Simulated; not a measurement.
# How AlNi (Pm-3m) expands on warming

How much does AlNi expand with temperature?

Measurements to reproduce:
- heat capacity C_P per formula unit 45.9 J/mol/K near room temperature (given in “High-Throughput Prediction of Finite-Temperature Properties using the Quasi-Harmonic Approximation”, 2016, arXiv:1603.06924)

Program: an electronic-structure code. Level of theory: DFT PBEsol, scalar-relativistic, plane waves, PAW. Results are calculated unless marked as measured.

The database entry behind the starting cell differs from later determinations by our own check (about 0.2 % short), so it need not match the best structure at ambient conditions.

## Step 1: The structure

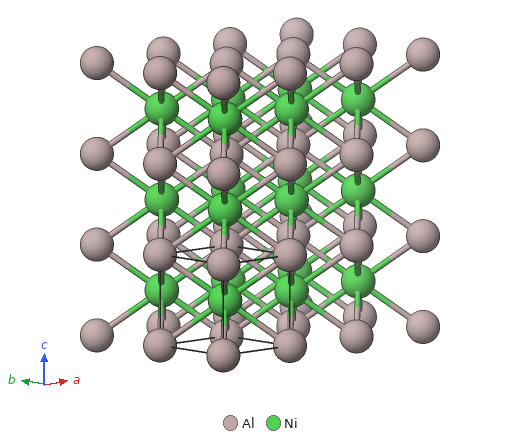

The cell as given, from a free direction (aluminium light grey, nickel green). 3×2×3 cells are drawn. Some periodic images of atoms are drawn too.

Coordinates:

```cif
data_structure
_symmetry_space_group_name_H-M 'Pm-3m'
_symmetry_Int_Tables_number 221
_cell_length_a 2.8810
_cell_length_b 2.8810
_cell_length_c 2.8810
_cell_angle_alpha 90.000
_cell_angle_beta 90.000
_cell_angle_gamma 90.000
_cell_volume 23.91
loop_
_atom_site_label
_atom_site_type_symbol
_atom_site_symmetry_multiplicity
_atom_site_Wyckoff_symbol
_atom_site_fract_x
_atom_site_fract_y
_atom_site_fract_z
_atom_site_occupancy
Al1 Al 1 a 0.00000 0.00000 0.00000 1
Ni1 Ni 1 b 0.50000 0.50000 0.50000 1
```

## Step 2: A first coarse run

A cheap single point shows whether the cell is a metal or an insulator and how far it is from rest; that sets the k-mesh and the occupations of what follows.

File input.yaml:

```yaml
crystal:
  lattice:
    - [2.881, 0.0, 0.0]
    - [0.0, 2.881, 0.0]
    - [0.0, 0.0, 2.881]
  atoms:
    - { symbol: Al, position: [0.0, 0.0, 0.0] }
    - { symbol: Ni, position: [0.5, 0.5, 0.5] }
kpoints:
  mp_grid: { grid: [6, 6, 6] }
hamiltonian:
  xc: pbesol
scf:
  occupations: { method: gaussian, width: 0.1 }
  lower_state_search: "off"
output:
  forces: true
  stress: true
  eigenvalues: true
```

Command:

```bash
$ dft run input.yaml --threads 8 --pin off --max-ram 16384MiB --backend cpu --events-out ev --progress --plain --runs-dir out
```

Numbers of over 12 decimals in the logs are rounded to 6 here.

The log of the run:

```text
Engine: dft, aarch64-unknown-linux-gnu
Pseudopotentials: kind: paw
Pseudopotential: Al, paw, valence charge 3, recommended cutoff 420 eV (normal), Al.paw
Pseudopotential: Ni, paw, valence charge 18, recommended cutoff 420 eV (normal), Ni.paw
Functional definition: PBEsol
  exchange = pbesol_x
  correlation = pbesol_c
Crystal: 2 atoms, lattice volume = 23.913 Å³
Basis set: ecut = 420 eV, 461 PW (Γ), exchange–correlation on 40×40×40 points (8 copies of the dense FFT grid, shifted against one another)
Bands: 15, of which v1, the nominal top of the filled ones, is band 11 counted from 1 (10 counted from 0)
Symmetry: 48 space group operations
Space group: Pm-3m (ITA 221), of the structure as read, at distance tolerance 2.9e-5 Å
k-points: 20 of 216
Non-local potential: Al, projectors of the file, l = 0: 2, l = 1: 2, l = 2: 1
Non-local potential: Ni, projectors of the file, l = 0: 3, l = 1: 2, l = 2: 3, l = 3: 1
PAW form: soft (Blöchl's): semilocal exchange-correlation on the pseudo side does not see the compensation charge
PAW frozen core: Al, regenerated for the run's functional, and the local potential with it (the file was generated under x = pbe(κ = 0.804, μ = 0.219515), c = pbe(β = 0.066725))
PAW frozen core: Ni, regenerated for the run's functional, and the local potential with it (the file was generated under x = pbe(κ = 0.804, μ = 0.219515), c = pbe(β = 0.066725))
PAW one-centre angular grid: Al, 110 points (default); XC on 64 Gauss nodes
PAW one-centre angular grid: Ni, 590 points (default); XC on 64 Gauss nodes
Initial density: superposition of atomic densities (neutral atoms: chi_scale 0, normalization atom), corrected by the library's trained network
Initial wavefunctions: pseudopotential atomic-orbital guess
Functional: x = pbesol(κ = 0.804, μ = 0.123457), c = pbesol(β = 0.046)
SCF iter   1: F=—  HF=-6330.841104 eV  |F-HF|=—  |Δ(HF+E_count)|=         —  Δρ=2.01e-2  dr2=5.80e-2  ethr=1.77e-3  ⟨swp⟩=4.8  Hψ=1385  notcnv=0
preconditioner: auto → none  [insulator: Δε(μ)=0.294 eV  Ē_g=9.640 eV  σ=0.100 eV  W_gap=0.57  n_scr=6 (ndim 8)  ℏωp=27.4 eV  f_vac=0.000  D(μ)=1.43/eV (n_scr^D=18)  ε∞_Penn≈9.1]
SCF iter   2: F=—  HF=-6330.833469 eV  |F-HF|=—  |Δ(HF+E_count)|=   7.63e-3  Δρ=3.21e-3  dr2=2.07e-3  ethr=2.76e-4  ⟨swp⟩=1.9  Hψ=530  notcnv=0  defer=6
SCF iter   3: F=—  HF=-6330.833249 eV  |F-HF|=—  |Δ(HF+E_count)|=   2.20e-4  Δρ=1.04e-3  dr2=2.16e-4  ethr=9.85e-6  ⟨swp⟩=1.1  Hψ=296  notcnv=0  defer=7
SCF iter   4: F=—  HF=-6330.833229 eV  |F-HF|=—  |Δ(HF+E_count)|=   2.07e-5  Δρ=3.96e-5  dr2=9.92e-8  ethr=1.03e-6  ⟨swp⟩=1.4  Hψ=318  notcnv=0  defer=7
SCF iter   5: F=—  HF=-6330.833219 eV  |F-HF|=—  |Δ(HF+E_count)|=   9.59e-6  Δρ=1.05e-5  dr2=3.59e-8  ethr=4.72e-10  ⟨swp⟩=2.1  Hψ=511  notcnv=0  defer=7
SCF iter   6: F=-6330.833219 eV  HF=-6330.833219 eV  |F-HF|=4.26e-10  |Δ(HF+E_count)|=   7.95e-9  Δρ=1.24e-6  dr2=5.78e-10  ethr=1.71e-10  ⟨swp⟩=3.3  Hψ=1021  notcnv=0
SCF 1 converged in 6 iterations: F = -6330.833219 eV  dr2 = 5.78e-10
  greatest PAW one-centre occupation: 1.001 electrons in one spin orbital (limit 2), on the Ni atom at site 1 (counted from 0), in its partial waves of l = 1
SCF converged after 6 iterations
Free energy (F): -6330.833219 eV
Harris-Foulkes:  -6330.833219 eV  (|F-HF|=4.26e-10)
Internal energy: -6330.825977 eV  (E = F + TS)
E sigma→0 (E₀):  -6330.829598 eV
Entropy (-TS):   -0.007242 eV (-3.621 meV/atom)
Fermi energy:    13.895620 eV
--- Per-component energies (eV) ---
  E_band       = -337.788262
  E_kinetic    = 311.318324
  E_local      = -4445.961482  (includes V_loc(G=0)·N_el)
  E_nonlocal   = 648.692843
  E_hartree    = 1910.851053
  E_xc         = -125.557258
  E_vxc        = -140.686827  (∫ρ·V_xc dr)
  E_paw        = -2052.771973  (= ΣΔE_a)
  E_vpaw       = -532.855259  (= ΣTr[D̂ρ^β])
  E_aug_tail   = 0.000464  (compensation charges beyond the density's cutoff)
  E_ewald      = -2577.614375
  E_core_change = 0.216428  (= ΣΔE_core)
  E_smearing   = -0.007242  (= −TS)
  E_closure    = -0.000000  (closes the sum)
  Σ components = -6330.833219   (vs F -6330.833219, Δ=0.00e0)
--- Forces (eV/Å), atoms counted from 1 ---
  atom   1  Al    -0.00000000     0.00000000    -0.00000000
  atom   2  Ni     0.00000000     0.00000000    -0.00000000
  max |Σ_I F_I| component: 9.99e-29 eV/Å
--- Stress (GPa, compression-positive) ---
       -2.990155       0.000000       0.000000
        0.000000      -2.990155       0.000000
        0.000000       0.000000      -2.990155
  P = ⅓ Tr σ = -2.9902 GPa (-29.902 kbar)
--- Band table (eV; the first three rows and the last of 20) ---
  k-point 0: bands = [... 7 lower, 12.2996, 12.2996, 12.2996, 19.3223, 19.3223, 19.3223, 21.9639, 21.9639]
  k-point 1: bands = [... 7 lower, 12.0992, 12.0992, 12.3219, 16.2385, 19.9757, 19.9757, 21.9908, 24.4382]
  k-point 2: bands = [... 7 lower, 11.7473, 11.7473, 12.3668, 13.6885, 21.6988, 21.6988, 22.0576, 26.3635]
  k-point 19: bands = [... 7 lower, 12.8585, 12.8585, 15.7958, 15.7958, 15.7958, 17.5639, 18.3266, 18.3266]
```

The job ended after 0.74 s (8 threads of Arm Neoverse V2, shared host; peak memory 0.28 GiB; 1.3 s of CPU time).

This run has no spin polarisation, although Ni can carry a moment.

This step gave:

```
pressure          : -2.990 GPa
volume per atom   : 11.96 Å³/atom
gap on the k-mesh : 0 eV
```

The start is under -3.0 GPa at this level and looks like a metal on this mesh.

## Step 3: Relaxation

Phonons are second derivatives about a minimum, so cell and atoms are relaxed first, inside the symmetry of the start.

input.yaml, as its differences from that of step 2:

```diff
@@ -9,3 +9,3 @@
 kpoints:
-  mp_grid: { grid: [6, 6, 6] }
+  mp_grid: { grid: [14, 14, 14] }
 hamiltonian:
@@ -19 +19,6 @@
   eigenvalues: true
+relax:
+  adjacent_minimum: "off"
+  f_tol: 0.005
+  max_steps: 80
+  cell: { stress_tol: 0.05 }
```

The log of the run:

```text
[...]
Crystal: 2 atoms, lattice volume = 23.913 Å³
Basis set: ecut = 420 eV, 461 PW (Γ), exchange–correlation on 40×40×40 points (8 copies of the dense FFT grid, shifted against one another)
Bands: 15, of which v1, the nominal top of the filled ones, is band 11 counted from 1 (10 counted from 0)
Symmetry: 48 space group operations
[...]
k-points: 120 of 2744
[...]
SCF iter   1: F=—  HF=-6330.865888 eV  |F-HF|=—  |Δ(HF+E_count)|=         —  Δρ=1.84e-2  dr2=4.73e-2  ethr=1.77e-3  ⟨swp⟩=4.7  Hψ=8209  notcnv=0
[...]
SCF iter   6: F=-6330.859458 eV  HF=-6330.859458 eV  |F-HF|=1.02e-10  |Δ(HF+E_count)|=   1.53e-9  Δρ=7.32e-7  dr2=1.12e-10  ethr=1.40e-10  ⟨swp⟩=3.6  Hψ=5994  notcnv=0
SCF 1 converged in 6 iterations: F = -6330.859458 eV  dr2 = 1.12e-10
[...]
relax step   1: F+E_penalty+E_count = -6330.85945793 eV  Δ(F+E_penalty+E_count) = +0.000e0 eV  max|allowed force component| = 1.657e-28 eV/Å  Δτ_max = 0.0000 Å  P = -3.231 GPa  Ω = 23.913 Å³  (6 SCF iters, dr2 threshold 1.00e-7 eV, accepted)
Crystal: 2 atoms, lattice volume = 23.630 Å³
[...]
iter 1 solved again at ethr=1.84e-6 eV; its pass at ethr=3.10e-3 eV (dr2=3.86e-4 eV) is discarded
[...]
SCF iter   6: F=-6330.863568 eV  HF=-6330.863568 eV  |F-HF|=9.09e-13  |Δ(HF+E_count)|=  1.27e-11  Δρ=2.29e-8  dr2=8.80e-14  ethr=1.00e-12  ⟨swp⟩=1.8  Hψ=4481  notcnv=0
SCF 2 converged in 6 iterations: F = -6330.863568 eV  dr2 = 8.80e-14
relax step   2: F+E_penalty+E_count = -6330.86356790 eV  Δ(F+E_penalty+E_count) = -4.110e-3 eV  max|allowed force component| = 1.173e-29 eV/Å  Δτ_max = 0.0000 Å  P = -1.283 GPa  Ω = 23.630 Å³  energy of the carried Pulay correction = +1.030e-4 eV  (6 SCF iters, dr2 threshold 2.00e-7 eV, accepted)
Crystal: 2 atoms, lattice volume = 23.447 Å³
[...]
SCF iter   6: F=-6330.864348 eV  HF=-6330.864348 eV  |F-HF|=9.09e-13  |Δ(HF+E_count)|=  1.36e-11  Δρ=8.27e-8  dr2=7.45e-13  ethr=1.00e-12  ⟨swp⟩=1.3  Hψ=5067  notcnv=0
SCF 3 converged in 6 iterations: F = -6330.864348 eV  dr2 = 7.45e-13
relax step   3: F+E_penalty+E_count = -6330.86434759 eV  Δ(F+E_penalty+E_count) = -7.797e-4 eV  max|allowed force component| = 2.038e-30 eV/Å  Δτ_max = 0.0000 Å  P = +0.042 GPa  Ω = 23.447 Å³  energy of the carried Pulay correction = +1.701e-4 eV  (6 SCF iters, dr2 threshold 2.00e-7 eV, accepted)
[...]
SCF iter   6: F=-6330.864184 eV  HF=-6330.864184 eV  |F-HF|=3.64e-12  |Δ(HF+E_count)|=    0.00e0  Δρ=9.81e-9  dr2=2.28e-14  ethr=1.00e-12  ⟨swp⟩=3.1  Hψ=6548  notcnv=0
SCF 4 converged in 6 iterations: F = -6330.864184 eV  dr2 = 2.28e-14
relax step   4: F+E_penalty+E_count = -6330.86418373 eV  Δ(F+E_penalty+E_count) = +1.639e-4 eV  max|allowed force component| = 9.335e-30 eV/Å  Δτ_max = 0.0000 Å  P = +0.036 GPa  Ω = 23.447 Å³  stress off target by 3.61e-2 GPa  SCF on the basis re-selected at this cell (its energy is not comparable with the rows above)  (6 SCF iters)
basis re-selected at this cell: Δ(F+E_penalty+E_count) = +1.639e-4 eV, ΔP = -0.006 GPa vs the last step (what re-selecting the basis moved, of the pressure what is left beyond the Pulay correction that the steps carried, after the strain that the cell walked since its last selection, with what the two solves' SCF thresholds leave and, on support functions, any second-order correction that the steps lacked; it is no m [...]
SCF converged after 6 iterations
Free energy (F): -6330.864184 eV
[...]
Internal energy: -6330.859096 eV  (E = F + TS)
E sigma→0 (E₀):  -6330.861640 eV
Entropy (-TS):   -0.005088 eV (-2.544 meV/atom)
Fermi energy:    14.164010 eV
[...]
--- Stress (GPa, compression-positive) ---
        0.036094       0.000000      -0.000000
        0.000000       0.036094      -0.000000
       -0.000000      -0.000000       0.036094
  P = ⅓ Tr σ = 0.0361 GPa (0.361 kbar)
--- Band table (eV; the first three rows and the last of 120) ---
  k-point 0: bands = [... 7 lower, 12.6177, 12.6177, 12.6177, 19.7445, 19.7445, 19.7445, 22.3693, 22.3693]
  k-point 1: bands = [... 7 lower, 12.5752, 12.5752, 12.6223, 18.7601, 19.8706, 19.8706, 22.3726, 23.2591]
  k-point 2: bands = [... 7 lower, 12.4605, 12.4605, 12.6351, 17.1522, 20.2367, 20.2367, 22.3824, 24.5404]
  k-point 119: bands = [... 7 lower, 13.1947, 13.1947, 16.1205, 16.1205, 16.1205, 18.0723, 18.7586, 18.7586]
--- Relaxed structure (3 steps of the walk, 3 accepted, 1 SCFs on fresh bases) ---
  F+E_penalty+E_count = -6330.86418373 eV   max|allowed force component| = 9.335e-30 eV/Å   (the final SCF, on the basis selected at the relaxed cell)
  cell:  # Å, volume = 23.4468 Å³
    - [2.862166, 0, 0.0]
    - [0, 2.862166, 0.0]
    - [0, 0, 2.862166]
  atoms:
    - { symbol: Al, position: [0, 0, 0] }
    - { symbol: Ni, position: [0.5, 0.5, 0.5] }
```

Elapsed: 1.6 s, on 8 threads; peak memory 0.36 GiB.

Step by step:

```csv
step,energy less that of the first step (eV),largest force component (eV/Å),pressure (GPa),volume (Å³)
1,0.0000,0.0000,-3.23,23.91
2,-0.0041,0.0000,-1.28,23.63
3,-0.0049,0.0000,0.04,23.45
4*,-0.0047,0.0000,0.04,23.45
```

Relaxation steps marked * repeat the geometry before them on a plane-wave basis chosen anew for their cell, so energy and pressure can jump there.

Forces are held to the 48 operations that the run works with; a distortion that breaks them can't arise in this run.

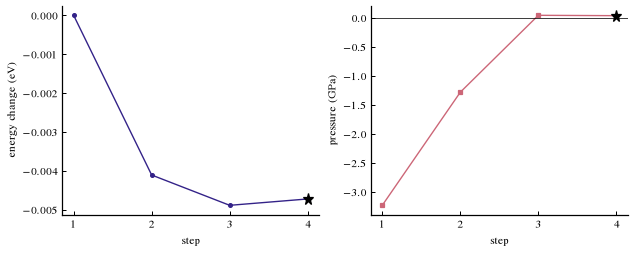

Energy and pressure along the relaxation. Stars mark steps on a basis chosen anew.

```csv
"conventional cell, symmetrised",before,after,change
a (Å),2.881,2.862,-0.7 %
b (Å),2.881,2.862,-0.7 %
c (Å),2.881,2.862,-0.7 %
volume (Å³/atom),11.96,11.72,-1.9 %
```

The relaxed structure:

```xyz
2
Lattice="2.8622 0.0000 0.0000 0.0000 2.8622 0.0000 0.0000 0.0000 2.8622" Properties=species:S:1:pos:R:3 pbc="T T T"
Al    0.0000    0.0000    0.0000
Ni    1.4311    1.4311    1.4311
```

Numbers from this step:

```
pressure        : 0.03609 GPa
volume per atom : 11.72 Å³/atom
```

The relaxation ends with a pressure of 0.04 GPa.

## Step 4: Relaxing to small residual forces and stress

The thresholds are tightened for a last relaxation ahead of the phonons, and where mesh or smearing change with them the cell follows.

File input.yaml:

```yaml
crystal:
  lattice:
    - [2.8621655517, 0.0, 0.0]
    - [0.0, 2.8621655517, 0.0]
    - [0.0, 0.0, 2.8621655517]
  atoms:
    - { symbol: Al, position: [0.0, 0.0, 0.0] }
    - { symbol: Ni, position: [0.5, 0.5, 0.5] }
kpoints:
  mp_grid: { grid: [16, 16, 16] }
hamiltonian:
  xc: pbesol
scf:
  occupations: { method: methfessel_paxton, width: 0.2 }
  lower_state_search: "off"
output:
  forces: true
  stress: true
  eigenvalues: true
relax:
  adjacent_minimum: "off"
  f_tol: 0.001
  max_steps: 60
  cell: { stress_tol: 0.01 }
```

The log of the run:

```text
[...]
Crystal: 2 atoms, lattice volume = 23.447 Å³
Basis set: ecut = 420 eV, 461 PW (Γ), exchange–correlation on 40×40×40 points (8 copies of the dense FFT grid, shifted against one another)
Bands: 15, of which v1, the nominal top of the filled ones, is band 11 counted from 1 (10 counted from 0)
Symmetry: 48 space group operations
[...]
k-points: 165 of 4096
[...]
k-point 164: bands = [... 7 lower, 13.2014, 13.2014, 16.1234, 16.1234, 16.1234, 18.0750, 18.7631, 18.7631]
--- Relaxed structure (3 steps of the walk, 3 accepted, 1 SCFs on fresh bases) ---
[...]
cell:  # Å, volume = 23.4433 Å³
    - [2.862022, 0, 0]
    - [0, 2.862022, 0.0]
    - [0, 0.0, 2.862022]
  atoms:
    - { symbol: Al, position: [0, 0, 0] }
    - { symbol: Ni, position: [0.5, 0.5, 0.5] }
[key lines of the parts left out:]
SCF converged after 8 iterations
Free energy (F): -6330.863873 eV
Fermi energy:    14.191499 eV
P = ⅓ Tr σ = -0.0002 GPa (-0.002 kbar)
```

Elapsed: 1.8 s, on 8 threads; peak memory 0.38 GiB; 11 s of CPU time.

Little changed from the start: no atom moved by 0.005 Å and no cell edge by 0.1 %.

This step gave:

```
pressure : -1.69e-4 GPa
```

The residual pressure is -1.7e-4 GPa, small enough for phonons.

(Continued in part 2 of 4.)

[Logs are printed without paths, hosts, clocks, repeated set-up lines and the standing remarks that a program may print on its own settings, such as how far it seeks lower states.]

[Hosts, paths, dates, database ids (printed as entryN), source tags and the programs' standing remarks are cut or masked in the printed files.]

[A step with changed settings may run another functional than the one named; its input shows which.]
